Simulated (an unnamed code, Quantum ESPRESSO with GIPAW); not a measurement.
# 19F assignment in RbAlF4

The values are calculated: DFT, PBEsol, plane-wave PAW (pslibrary 1.0.0 recipes), scalar-relativistic, GIPAW shieldings (Quantum ESPRESSO with GIPAW, a patched development version). Shifts follow from reference lines fitted to measured solids with this functional and these files. 19F: δ = (90.6 − σ) / 1.258, zero at CFCl3, fitted to 14 measured values, from BaF2, BaLiF3, CdF2, InF3, K3YF6, KF, LiF, MgF2 and NaF and others, with a scatter of 7.1 ppm r.m.s. (CaF2 and ScF3 fall off this line, as semilocal functionals put their cations' empty d or f shells too low, and are left out), on σ without the shape term. Kinds of site that fitted badly were split off after the misses were seen, so the scatter is that of the points kept. Spans are on the shift scale.

```
Rb Al F
1.0
     3.65860    0.00000    0.00000
     0.00000    3.65860    0.00000
     0.00000    0.00000    6.30610
Rb Al F
1 1 4
Cartesian
  1.8293 1.8293 3.1530
  0.0000 0.0000 0.0000
  0.0000 0.0000 4.5593
  0.0000 0.0000 1.7468
  0.0000 1.8293 0.0000
  1.8293 0.0000 0.0000
```

The cell is an entry of the Crystallography Open Database; it need not be the form that is stable at ambient conditions.

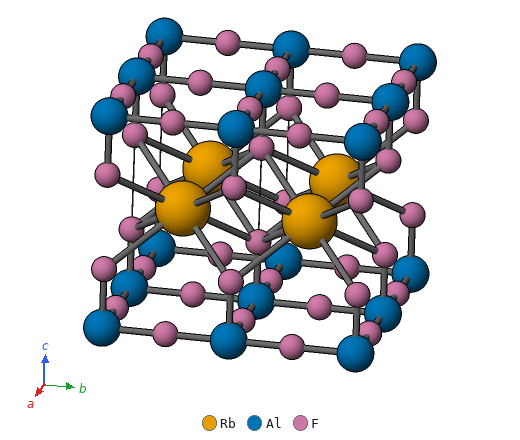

The structure (rubidium orange, aluminium blue, fluorine pink). 2×2×1 cells are drawn. Some periodic images of atoms are drawn too.

The F sites:

| site | atom no. | atoms in cell | site symmetry | surroundings | bonds (Å) |
| --- | --- | --- | --- | --- | --- |
| F(1) | 3 | 2 | 4mm | bound to AlRb4 | 1.75 to 2.94 |
| F(2) | 5 | 2 | mmm | bound to Al2 | 1.829 |

The lines, in order of position:

```csv
line,δ_iso (ppm),relative area,span (ppm),skew
A,-165.4,1,23.6,1.00
B,-177.9,1,61.9,0.80
```

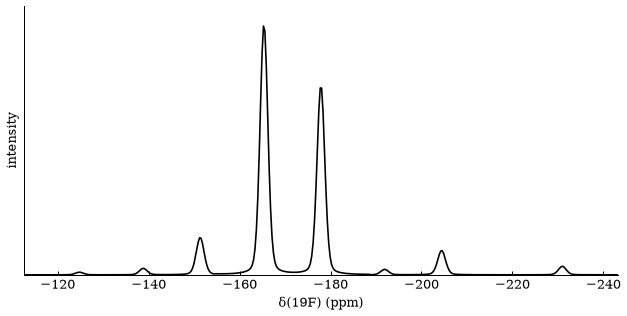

Simulated spectrum: 19F MAS at 25 kHz, 23.5 T (941.8 MHz), lines broadened by 2 ppm; rigid lattice, with dipolar and J couplings left out. Lines over 1.5 % of the strongest (ppm: area): -138.8: 0.03, -151.3: 0.15, -165.4: 1.00, -177.9: 0.76, -191.9: 0.02, -204.4: 0.10, -231.0: 0.03.

Q: Assign the lines to the sites.

The calculated assignment is A is F(1) (bound to AlRb4); B is F(2) (bound to Al2). F(1) lies on an axis of order three or more, which demands an axial or isotropic tensor.

Measured cost of this study's runs, whether or not they are used above (PBEsol, RbAlF4, 6 atoms, k-mesh 5×5×3, cutoff 55 Ry), all on 4 MPI ranks of Arm Neoverse V1, shared host:

| program | run | wall time |
| --- | --- | --- |
| Quantum ESPRESSO's pw.x | SCF | 18 s |
| Quantum ESPRESSO's gipaw.x | NMR shieldings | 2 min |

Each time is that of one step. Some steps read the files of earlier runs, which need not all be listed here.

[Banner, clock, file and message-heading lines were taken out of the pw.x and gipaw.x logs.]

[Logs are printed without paths, hosts, clocks, repeated set-up lines and the standing remarks that a program may print on its own settings, such as how far it seeks lower states.]

[Hosts, paths, dates, database ids (printed as entryN), source tags and the programs' standing remarks are cut or masked in the printed files.]

[This study's Quantum ESPRESSO runs used a patched development version (8.0dev).]
